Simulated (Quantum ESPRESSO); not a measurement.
# Near-edge structure at the O K edge of CdH2O2 (C2), part 3 of 5

What does one-electron theory with a core hole give for the O K edge of CdH2O2 (C2)?

Quantum ESPRESSO 7.5; X-ray absorption near-edge structure, plane-wave PAW LDA, one-electron final states by a Lanczos continued fraction.

So far. Step 2 (Ground state of the crystal): The mesh shows a gap of 1.55 eV, so the hole is first treated in a charged cell, without the excited electron. Step 3 (Spectrum without a core hole, O atom 2): Main maxima below 24 eV (height): 4.6 eV (1.56), 5.9 eV (1.31), 7.4 eV (2.20), 9.8 eV (1.79) and 21.7 eV (1.15). A K edge sees empty p states on the absorber.

## 8. Spectrum with FCH, O atom 2

The Lanczos recursion gives the spectrum without computing empty bands; each polarisation needs a run of its own on the full k mesh. xe0 is set between filled and empty states, and states below it are cut. The file of filecore holds the core orbital, taken from the hole-free data set.

File xspectra.in:

```
&input_xspectra
   calculation='xanes_dipole', edge='K'
   prefix='x', outdir='tmp', xiabs=2, xe0=4.3578
   xonly_plot=.false., x_save_file='xanes.sav'
   xniter=3000, xcheck_conv=20, xerror=0.005
   xcoordcrys=.false., xepsilon(1)=1, xepsilon(2)=0, xepsilon(3)=0
/
&plot
   xnepoint=413, xemin=-10, xemax=45, terminator=.true., cut_occ_states=.true.
   xgamma=0.4
/
&pseudos
   filecore='../O.wfc'
/
&cut_occ
   cut_desmooth=0.1, cut_stepl=0.05, cut_stepu=0.05, cut_ierror=1e-5
/
5 5 5 0 0 0
```

xspectra_1.in, as its differences from xspectra.in of step 8:

```diff
@@ -5,3 +5,3 @@
    xniter=3000, xcheck_conv=20, xerror=0.005
-   xcoordcrys=.false., xepsilon(1)=1, xepsilon(2)=0, xepsilon(3)=0
+   xcoordcrys=.false., xepsilon(1)=0, xepsilon(2)=1, xepsilon(3)=0
 /
```

xspectra_2.in, as its differences from xspectra_1.in of step 8:

```diff
@@ -5,3 +5,3 @@
    xniter=3000, xcheck_conv=20, xerror=0.005
-   xcoordcrys=.false., xepsilon(1)=0, xepsilon(2)=1, xepsilon(3)=0
+   xcoordcrys=.false., xepsilon(1)=0, xepsilon(2)=0, xepsilon(3)=1
 /
```

Launch:

```bash
$ OMP_NUM_THREADS=1 mpirun --oversubscribe --bind-to none -np 4 xspectra.x -nk 4 -in xspectra.in > xspectra.out
```

What it wrote:

```text
     [... banner and references ...]
Reading input_file

     calculation: xanes_dipole

     xepsilon  [cartesian coordinates]:   1.000000   0.000000   0.000000

     xonly_plot: FALSE
        => complete calculation: Lanczos + spectrum plot

     filecore (core-wavefunction file): ../O.wfc

     main plot parameters:
        cut_occ_states: TRUE
        gamma_mode:  constant
        -> using xgamma [eV]:  0.40
        xemin [eV]: -10.00
        xemax [eV]:  45.00
        xnepoint:  413
        xe0 [eV]:   4.357800 (energy zero read in input file)

     WARNING: variable ef_r is obsolete

                      Reading SCF save directory: x.save

     tmp/x.save/

     Exchange-correlation= PZ
                           (   1   1   0   0   0   0   0)

     G-vector sticks info

                           Getting the Fermi energy

     From SCF save directory:
        ehomo [eV]:    3.6705 (highest occupied level)
        elumo [eV]:    5.0451 (lowest occupied level)
        ef    [eV]:    3.6705

     -> ef (in eV) will be written in x_save_file

                           Energy zero of the spectrum

     -> ef will NOT be used as energy zero of the spectrum
       (because xe0 read in input file)

     G-vector sticks info

     bravais-lattice index     =            0
     lattice parameter (alat)  =      10.9006  a.u.
     unit-cell volume          =    1069.2817 (a.u.)^3
     number of atoms/cell      =           15
     number of atomic types    =            4
     number of electrons       =        78.00
     number of Kohn-Sham states=           43
     kinetic-energy cutoff     =      50.0000  Ry
     charge density cutoff     =     560.0000  Ry
     Exchange-correlation= PZ
                           (   1   1   0   0   0   0   0)

     celldm(1)=  10.900607  celldm(2)=   0.000000  celldm(3)=   0.000000
     celldm(4)=   0.000000  celldm(5)=   0.000000  celldm(6)=   0.000000

     crystal axes: (cart. coord. in units of alat)
               a(1) = (   0.466378  -0.306706   0.829712 )
               a(2) = (  -0.074300   0.613413   0.829712 )
               a(3) = (  -0.540678  -0.920119   0.000000 )

     reciprocal axes: (cart. coord. in units 2 pi/alat)
               b(1) = (  0.924766 -0.543408  0.484557 )
               b(2) = ( -0.924766  0.543408  0.720680 )
               b(3) = ( -0.924766 -0.543408  0.318934 )

     PseudoPot. #1 for Cd:     Pseudo is Projector augmented-wave + core cor, Zval = 12.0

     ../pp/O.lda-n-kjpaw-1sch.UPF
     Pseudo is Projector augmented-wave + core cor, Zval =  7.0
     Shape of augmentation charge: PSQ
     Using radial grid of 1095 points,  4 beta functions with:
                l(1) =   0
                l(2) =   0
                l(3) =   1
                l(4) =   1
     Q(r) pseudized with 0 coefficients

     ../pp/O.lda-n-kjpaw.UPF
     Pseudo is Projector augmented-wave + core cor, Zval =  6.0
     Shape of augmentation charge: PSQ
     Using radial grid of 1095 points,  4 beta functions with:
                l(1) =   0
                l(2) =   0
                l(3) =   1
                l(4) =   1
     Q(r) pseudized with 0 coefficients

     ../pp/H.lda-n-kjpaw.UPF
     Pseudo is Projector augmented-wave, Zval =  1.0
     Shape of augmentation charge: PSQ
     Using radial grid of  929 points,  2 beta functions with:
                l(1) =   0
                l(2) =   0
     Q(r) pseudized with 0 coefficients

     atomic species   valence    mass     pseudopotential
     Cd               12.00     1.00000     Cd( 1.00)
     O0                7.00     1.00000     O ( 1.00)
     O                 6.00     1.00000     O ( 1.00)
     H                 1.00     1.00000     H ( 1.00)

     No symmetry found

   Cartesian axes

     site n.     atom                  positions (alat units)
         1        Cd     tau(   1) = (  -0.0742995  -0.0139993   0.8297124  )
         2        Cd     tau(   2) = (  -0.0742995  -0.6274122   0.8297124  )
         3        Cd     tau(   3) = (  -0.0742995   0.5994136   0.8297124  )
[...]
12        H      tau(  12) = (   0.1181129   0.2340719   1.1868870  )
        13        H      tau(  13) = (  -0.2667119  -0.9927539   0.4725378  )
        14        H      tau(  14) = (   0.1996661  -0.0726345   1.3022502  )
        15        H      tau(  15) = (  -0.2667119  -0.3793410   0.4725378  )

     number of k points=   125

     Number of k-points >= 100: set verbosity='high' to print them.

     Dense  grid:   239285 G-vectors     FFT dimensions: (  90,  90,  90)

     Smooth grid:    51099 G-vectors     FFT dimensions: (  50,  54,  54)

     The potential is recalculated from file :
     tmp/x.save/charge-density

     Starting wfcs are   57 atomic wfcs
     Checking if some PAW data can be deallocated...

               Reading core wavefunction file for the absorbing atom

     ../O.wfc successfully read

                              Attributing the PAW radii
                     for the absorbing atom [units: Bohr radius]

        PAW proj 1: r_paw(l= 0)= 1.95  (1.5*r_cut)
        PAW proj 2: r_paw(l= 0)= 1.95  (1.5*r_cut)
        PAW proj 3: r_paw(l= 1)= 2.03  (1.5*r_cut)
        PAW proj 4: r_paw(l= 1)= 2.03  (1.5*r_cut)

        NB: The calculation will not necessary use all these r_paw values.
            - For a edge in the electric-dipole approximation,
              only the r_paw(l=1) values are used.
            - For a K edge in the electric-quadrupole approximation,
              only the r_paw(l=2) values are used.

            - For a L2 or L3 edge in the electric-quadrupole approximation,

              all projectors (s, p and d) are used.

     init_gipaw_1: projectors nearly linearly dependent:
     ntyp =  4, l/n1/n2 =  0 2 1  0.99769426

                          Starting XANES calculation
                     in the electric dipole approximation

     Method of calculation based on the Lanczos recursion algorithm
        - STEP 1: Construction of a kpoint-dependent Lanczos basis,
          in which the Hamiltonian is tridiagonal (each 'iter'
          corresponds to the calculation of one more Lanczos vector)
        - STEP 2: Calculation of the cross-section as a continued fraction
          averaged over the k-points.

     ... Begin STEP 1 ...

        Radial transition matrix element(s) used in the calculation of the
        initial vector of the Lanczos basis (|tilde{phi}_abs> normalized)
        | For PAW proj. (l=1) #1: radial matrix element =   0.161351071
        | For PAW proj. (l=1) #2: radial matrix element =   0.207521030

NB: the    32 k-point are not all listed below because npool=  4
        |-------------------------------------------------------------
        ! k-point #     1:  ( 0.0000,  0.0000,  0.0000),  0.0160,   1
        |-------------------------------------------------------------
 okvan= T
        |   Norm of the initial Lanczos vector: 0.11105451E+00
        |   Estimated error at iter     20:   1.00489441
        |   Estimated error at iter     40:   0.47628780
        |   Estimated error at iter     60:   0.21851099
        |   Estimated error at iter     80:   0.07923417
        |   Estimated error at iter    100:   0.07722590
[...]
!   => CONVERGED at iter    400 with error=  0.00373341
        |-------------------------------------------------------------
        ! k-point #     2:  (-0.1850, -0.1087,  0.0638),  0.0160,   1
        |-------------------------------------------------------------
 okvan= T
        |   Norm of the initial Lanczos vector: 0.11106297E+00
[...]
!   => CONVERGED at iter    420 with error=  0.00261031
        |-------------------------------------------------------------
     [... 29 further k-points ...]
        ! k-point #    32:  (-0.1850, -0.1087,  0.3048),  0.0160,   1
        |-------------------------------------------------------------
 okvan= T
        |   Norm of the initial Lanczos vector: 0.11107468E+00
[...]
|   Estimated error at iter    300:   0.00852382
        |   Estimated error at iter    320:   0.01183649
        |   Estimated error at iter    340:   0.00793872
        !   => CONVERGED at iter    360 with error=  0.00470369

     Results of STEP 1 successfully written in x_save_file
     x_save_file name:
     ->  xanes.sav
     x_save_file version:  2

     ... End STEP 1 ...

     ... Begin STEP 2 ...

     The spectrum is calculated using the following parameters:
        xe0 [eV]:    4.3578
        the occupied states are elimintate from the spectrum
        xemin [eV]: -10.00
        xemax [eV]:  45.00
        xnepoint:  413
        constant broadening parameter [eV]:    0.400
        Core level energy [eV]:  -543.1
         (from electron binding energy of neutral atoms in X-ray data booklet)

     Cross-section successfully written in xanes.dat

     ... End STEP 2 ...

                                END JOB XSpectra
```

The job ended after 4.3 min (4 MPI ranks of Arm Neoverse V1, shared host; peak memory 0.29 GiB; 17 min of CPU time).

The O K spectrum, O atom 2, full core hole (charged cell) (energy from the lowest empty level; intensity scaled to a mean of 1 over the first 20 eV; the points at xe0, where the cut of filled states can leave a spike, are interpolated; polarised curves are means over the symmetry-equivalent atoms):

```
E (eV)  isotropic  ε ∥ x  ε ∥ y  ε ∥ z
  -2.0       0.04   0.03   0.03   0.05
  -0.5       0.07   0.06   0.06   0.10
   1.0       0.20   0.16   0.18   0.26
   2.5       0.72   0.60   0.66   0.91
   4.0       2.26   1.96   1.93   2.89
   5.5       1.75   0.94   1.18   3.13
   7.0       2.03   1.33   1.81   2.95
   8.5       1.24   0.89   0.94   1.90
  10.0       0.99   0.79   0.79   1.38
  11.5       0.77   0.79   0.89   0.64
  13.0       0.50   0.57   0.57   0.37
  14.5       0.44   0.47   0.40   0.44
  16.0       0.52   0.47   0.48   0.61
  17.5       0.81   0.77   0.65   1.01
  19.0       0.95   0.93   0.78   1.15
  20.5       1.03   1.02   0.97   1.09
  22.0       1.15   1.15   1.28   1.00
  23.5       1.00   1.06   1.16   0.78
  25.0       0.88   0.87   0.95   0.82
  26.5       0.74   0.62   0.73   0.87
  28.0       0.61   0.57   0.59   0.67
  29.5       0.74   0.68   0.75   0.79
  31.0       0.76   0.77   0.68   0.82
```

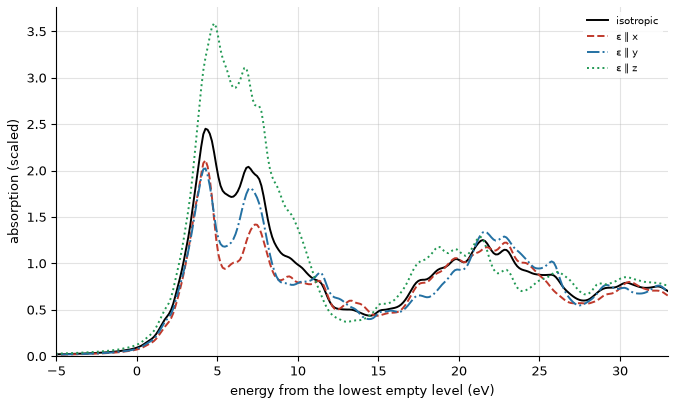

The O K edge, O atom 2, full core hole (charged cell): main maxima at 4.3, 6.9 and 21.5 eV.

Main maxima below 24 eV (height): 4.3 eV (2.45), 6.9 eV (2.04), 21.5 eV (1.25) and 22.8 eV (1.15). 

The hole costs E(hole) − E(ground) = 528.58 eV, and the lowest empty level of the hole cell lies at 5.05 eV, which puts the zero at 533.63 eV. One term is added: -8.83 eV, since the hole is spin-paired here and a spin-polarised one costs that much less in the free atom (computed apart). The photon energy is then 524.80 eV. The functional and the charged cell's background leave an error in such absolute values: in the free atom LDA prices this hole 4.1 eV below PBE (computed apart), and PBE is itself good to a few eV.

## 9. Another broadening

The final state's lifetime shortens with energy, so measured features broaden above the edge; the saved Lanczos coefficients are redrawn with a width that grows.

File xspectra_plot.in:

```
&input_xspectra
   calculation='xanes_dipole', edge='K'
   prefix='x', outdir='tmp', xiabs=2, xe0=4.3578
   xonly_plot=.true., x_save_file='xanes.sav'
   xniter=3000, xcheck_conv=20, xerror=0.005
   xcoordcrys=.false., xepsilon(1)=1, xepsilon(2)=0, xepsilon(3)=0
/
&plot
   xnepoint=413, xemin=-10, xemax=45, terminator=.true., cut_occ_states=.true.
   gamma_mode='variable', gamma_energy(1)=4, gamma_energy(2)=25, gamma_value(1)=0.3, gamma_value(2)=2.5
/
&pseudos
   filecore='../O.wfc'
/
&cut_occ
   cut_desmooth=0.1, cut_stepl=0.05, cut_stepu=0.05, cut_ierror=1e-5
/
5 5 5 0 0 0
```

Launch:

```bash
$ OMP_NUM_THREADS=1 xspectra.x -in xspectra_plot.in > xspectra_plot.out
```

What it wrote:

```text
     [... banner and references ...]
Reading input_file
     -------------------------------------------------------------------------

     calculation: xanes_dipole

     xonly_plot: TRUE
        => only the spectrum plot

     main plot parameters:
        cut_occ_states: TRUE
        gamma_mode:  variable
        -> first, constant up to point ( 4.00, 0.30) [eV]
        -> then, linear up to point (25.00, 2.50) [eV]
        -> finally, constant up to xemax
        xemin [eV]: -10.00
        xemax [eV]:  45.00
        xnepoint:  413
[...]
xemin [eV]: -10.00
        xemax [eV]:  45.00
        xnepoint:  413
        energy-dependent broadening parameter:
         -> first, constant up to point ( 4.00, 0.30) [eV]
         -> then, linear up to point (25.00, 2.50) [eV]
         -> finally, constant up to xemax
        Core level energy [eV]:  -543.1
         (from electron binding energy of neutral atoms in X-ray data booklet)

     Cross-section successfully written in xanes.dat

     -------------------------------------------------------------------------
                                END JOB XSpectra
     -------------------------------------------------------------------------
[key lines of the parts left out:]
Fermi level [eV]:   3.6705
```

Elapsed: 5.6 s, on 1 MPI rank; peak memory 0.05 GiB.

With a Lorentzian half width 0.3 eV up to 4 eV, rising linearly to 2.5 eV at 25 eV (counted from xe0, 0.7 eV below the zero used here), the maxima are 4.3 eV (2.45), 6.8 eV (1.84) and 21.5 eV (0.94).

## 10. Spectrum with FCH, other settings, O atom 2

A test of how far the spectrum depends on this setting.

Changed against the first core-hole run: k mesh from sound to coarse.

xspectra.in: that of step 8 with these lines changed.

```diff
@@ -17,2 +17,2 @@
 /
-5 5 5 0 0 0
+3 3 3 0 0 0
```

Launch:

```bash
$ OMP_NUM_THREADS=1 mpirun --oversubscribe --bind-to none -np 4 xspectra.x -nk 4 -in xspectra.in > xspectra.out
```

What it wrote:

```text
     [... banner and references ...]
Reading input_file

     calculation: xanes_dipole

     xepsilon  [cartesian coordinates]:   1.000000   0.000000   0.000000

     xonly_plot: FALSE
        => complete calculation: Lanczos + spectrum plot

     filecore (core-wavefunction file): ../O.wfc

     main plot parameters:
        cut_occ_states: TRUE
        gamma_mode:  constant
        -> using xgamma [eV]:  0.40
        xemin [eV]: -10.00
        xemax [eV]:  45.00
        xnepoint:  413
        xe0 [eV]:   4.357800 (energy zero read in input file)

[...]
Results of STEP 1 successfully written in x_save_file
     x_save_file name:
     ->  xanes.sav
     x_save_file version:  2

     ... End STEP 1 ...

     ... Begin STEP 2 ...

     The spectrum is calculated using the following parameters:
        xe0 [eV]:    4.3578
        the occupied states are elimintate from the spectrum
        xemin [eV]: -10.00
        xemax [eV]:  45.00
        xnepoint:  413
        constant broadening parameter [eV]:    0.400
        Core level energy [eV]:  -543.1
         (from electron binding energy of neutral atoms in X-ray data booklet)

     Cross-section successfully written in xanes.dat

     ... End STEP 2 ...

                                END JOB XSpectra
```

Elapsed: 64 s, on 4 MPI ranks; peak memory 0.29 GiB; 4.2 min of CPU time.

These settings depart from the first run's and aren't meant as converged.

The scaled spectrum changes by 6 % r.m.s. The highest intensity below 16 eV goes from 4.3 eV (2.45) to 4.5 eV (2.37).

```
E (eV)  first run  this run
  -2.0       0.04      0.04
  -0.5       0.07      0.07
   1.0       0.20      0.21
   2.5       0.72      0.63
   4.0       2.26      1.96
   5.5       1.75      1.89
   7.0       2.03      2.10
   8.5       1.24      1.18
  10.0       0.99      0.98
  11.5       0.77      0.76
  13.0       0.50      0.49
  14.5       0.44      0.45
  16.0       0.52      0.55
  17.5       0.81      0.80
  19.0       0.95      0.98
  20.5       1.03      1.06
  22.0       1.15      1.20
  23.5       1.00      1.02
  25.0       0.88      0.84
  26.5       0.74      0.77
  28.0       0.61      0.59
  29.5       0.74      0.73
  31.0       0.76      0.72
```

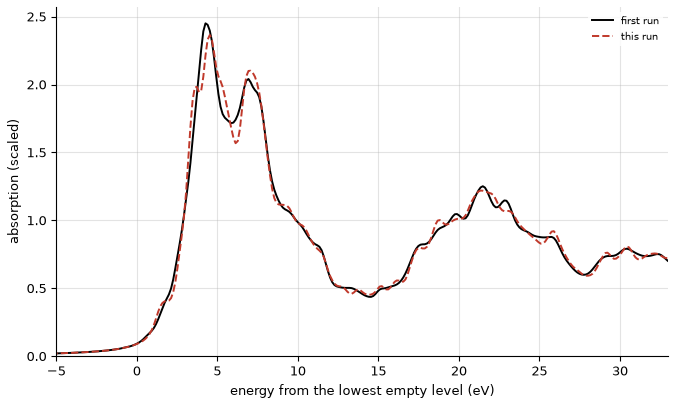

This run beside the first core-hole run.

[end of part 3 of 5]

[Banner, clock and machine lines of the logs are left out without a mark of their own.]

[Logs are printed without paths, hosts, clocks, repeated set-up lines and the standing remarks that a program may print on its own settings, such as how far it seeks lower states.]

[Hosts, paths, dates, database ids (printed as entryN), source tags and the programs' standing remarks are cut or masked in the printed files.]

[Lists of maxima count a maximum above −3 eV only where it reaches 4 % of the highest in the window and stands out from its surroundings by 2 % of it (1.5 % where it reaches 55 %); shoulders and weaker maxima are passed over, and of the rest the first, up to two pre-edge ones and the few strongest are named.]
